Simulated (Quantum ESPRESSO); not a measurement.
## HfN (Fm-3m): mode Grüneisen parameters from a pressure series

Aim: pressure coefficients and Grüneisen parameters of the optical modes of HfN (Fm-3m).

Main program and level: Quantum ESPRESSO 7.5; DFT PBEsol, scalar-relativistic, plane waves, PseudoDojo norm-conserving pseudopotentials.

The database entry behind the starting cell differs from later determinations by our own check (about 0.3 % short), so it need not match the best structure at ambient conditions.

### 1. The relaxed structure

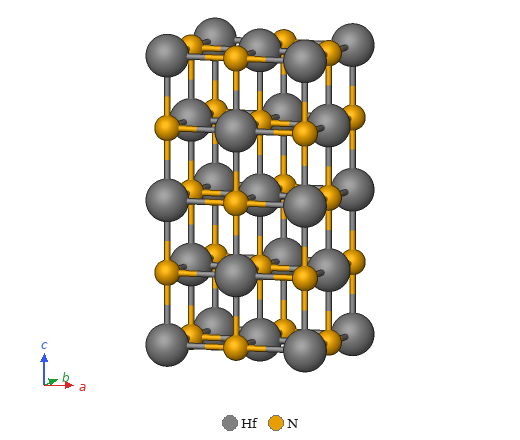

The starting structure, seen slightly off an axis (hafnium grey, nitrogen orange). 1×1×2 cells are drawn. This picture shows the conventional cell, with its axes. Some periodic images of atoms are drawn too.

This is the cell after its relaxation at this level of theory, not the database cell from which that began.

### 2. Runs at several pressures

At each target pressure cell and atoms are relaxed, then the response at Γ is solved (no LO-TO term, no sum rule). Modes are followed by their symmetry labels, the optical ones numbered from below. Cutoff 92 Ry, k mesh 16×16×16, smeared occupations. The relaxations use a cutoff a fifth higher.

From the response at 20 GPa:

What it wrote:

```text
[banners, grids, parts of the stress and lines that vanish by symmetry left out]
Program PHONON v.7.5
     Reading xml data from directory:

[...]
Exchange-correlation= PBESOL
                           (   1   4  10   8   0   0   0)
[...]
kinetic-energy cut-off    =      92.0000  Ry
     charge density cut-off    =     368.0000  Ry
     convergence threshold     =      1.0E-18
[...]
Exchange-correlation= PBESOL
                           (   1   4  10   8   0   0   0)
[...]
q = (   0.0000000   0.0000000   0.0000000 )
     49 Sym.Ops. (with q -> -q+G )
     G cutoff =  646.2636  (  17153 G-vectors)     FFT grid: ( 36, 36, 36)
     number of k points=   145  Marzari-Vanderbilt smearing, width (Ry)=  0.0200
[...]
Mode symmetry, O_h (m-3m)  point group:
[...]
Representation #   1 modes #   1   2   3
[...]
End of self-consistent calculation
     Convergence has been achieved
     Representation #   2 modes #   4   5   6
[...]
End of self-consistent calculation
     Convergence has been achieved
[...]
q = (    0.000000000   0.000000000   0.000000000 )
[...]
freq (    1) =      -0.241299 [THz] =      -8.048874 [cm-1]
     freq (    2) =      -0.241299 [THz] =      -8.048874 [cm-1]
     freq (    3) =      -0.241299 [THz] =      -8.048874 [cm-1]
     freq (    4) =      16.882731 [THz] =     563.147295 [cm-1]
     freq (    5) =      16.882731 [THz] =     563.147295 [cm-1]
     freq (    6) =      16.882731 [THz] =     563.147295 [cm-1]
[...]
Mode symmetry, O_h (m-3m)  point group:
     freq (   1-   3) =         -8.0  [cm-1]   --> T_1u G_15  G_4- I
     freq (   4-   6) =        563.1  [cm-1]   --> T_1u G_15  G_4- I

   JOB DONE.
```

The run near 0.0 GPa is held back.

```tsv
pressure (GPa)	volume (Å³/atom)	T1u (cm⁻¹)
-4.00	11.530	488.52
-0.03	11.367	?
3.99	11.213	515.98
7.99	11.071	528.64
11.99	10.937	540.72
15.99	10.812	552.26
19.99	10.693	563.15
```

### 3. The fit

With u = ln(V/V₀), counted from the first relaxed cell, a cubic through P(u) has the slope −B at u = 0, which gives B = 287 GPa. Polynomials ln ω = ln ω₀ − γ u + c u² + d u³ through the other rows give γ, and the pressure coefficient is dω/dP = γ ω₀ / B. The held-back run has u = 0.0000.

```tsv
mode	ω₀ (cm⁻¹)	γ	c	d	dω/dP (cm⁻¹/GPa)	secant from -4 to 8 GPa	predicted at 0.0 GPa
T1u	502.5	1.961	-1.37	3.3	3.43	3.34	502.5
```

### 4. The run that was held back

What it wrote:

```text
[banners, grids, parts of the stress and lines that vanish by symmetry left out]
[banner, memory and clock lines left out]
Program PHONON v.7.5

[...]
Exchange-correlation= PBESOL
                           (   1   4  10   8   0   0   0)
[...]
kinetic-energy cut-off    =      92.0000  Ry
     charge density cut-off    =     368.0000  Ry
     convergence threshold     =      1.0E-18
[...]
Exchange-correlation= PBESOL
                           (   1   4  10   8   0   0   0)
[...]
q = (   0.0000000   0.0000000   0.0000000 )
     49 Sym.Ops. (with q -> -q+G )
     G cutoff =  673.1463  (  18197 G-vectors)     FFT grid: ( 40, 40, 40)
     number of k points=   145  Marzari-Vanderbilt smearing, width (Ry)=  0.0200
[...]
Mode symmetry, O_h (m-3m)  point group:
[...]
Representation #   1 modes #   1   2   3
[...]
End of self-consistent calculation
     Convergence has been achieved
     Representation #   2 modes #   4   5   6
[...]
End of self-consistent calculation
     Convergence has been achieved
[...]
q = (    0.000000000   0.000000000   0.000000000 )
[...]
freq (    1) =      -0.212854 [THz] =      -7.100030 [cm-1]
     freq (    2) =      -0.212854 [THz] =      -7.100030 [cm-1]
     freq (    3) =      -0.212854 [THz] =      -7.100030 [cm-1]
     freq (    4) =      15.065986 [THz] =     502.547186 [cm-1]
     freq (    5) =      15.065986 [THz] =     502.547186 [cm-1]
     freq (    6) =      15.065986 [THz] =     502.547186 [cm-1]
[...]
Mode symmetry, O_h (m-3m)  point group:
     freq (   1-   3) =         -7.1  [cm-1]   --> T_1u G_15  G_4- I
     freq (   4-   6) =        502.5  [cm-1]   --> T_1u G_15  G_4- I
```

It gives 502.55 (T1u) cm⁻¹; the miss is 0.05 cm⁻¹.

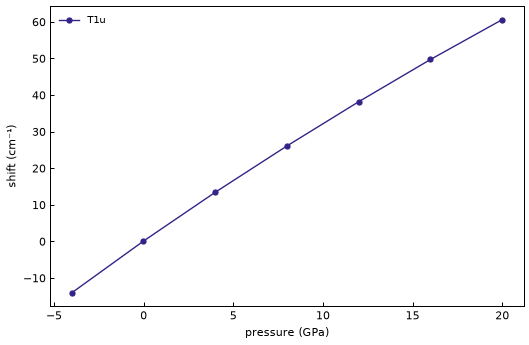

Shifts of the modes against pressure.

### 5. Summary of results

- pressure coefficient of T1u: 3.43 cm⁻¹/GPa
- bulk modulus: 287 GPa

The T1u mode of HfN (Fm-3m) shifts by 3.4 cm⁻¹ a GPa at zero pressure. These are harmonic values at zero temperature for the structure held in this symmetry; a run at Γ can't show instabilities elsewhere in the zone, and a change of phase was not looked for.

Wall times in the study that this comes from, which may hold more runs than are used here (PBEsol, HfN, 2 atoms, k-mesh 16×16×16, cutoff 92 Ry), all on 8 MPI ranks of Arm Neoverse V1, shared host:

| program | run | runs | wall time |
| --- | --- | --- | --- |
| Quantum ESPRESSO's pw.x | SCF | 7 | 14 to 17 s each |
| Quantum ESPRESSO's ph.x | phonons by linear response | 7 | 2.1 to 2.7 min each |

Each time is that of one step. Some steps read the files of earlier runs, which need not all be listed here.

[Host names and launcher messages were left out of these logs when they were recorded.]

[Logs are printed without paths, hosts, clocks, repeated set-up lines and the standing remarks that a program may print on its own settings, such as how far it seeks lower states.]

[Hosts, paths, dates, database ids (printed as entryN), source tags and the programs' standing remarks are cut or masked in the printed files.]
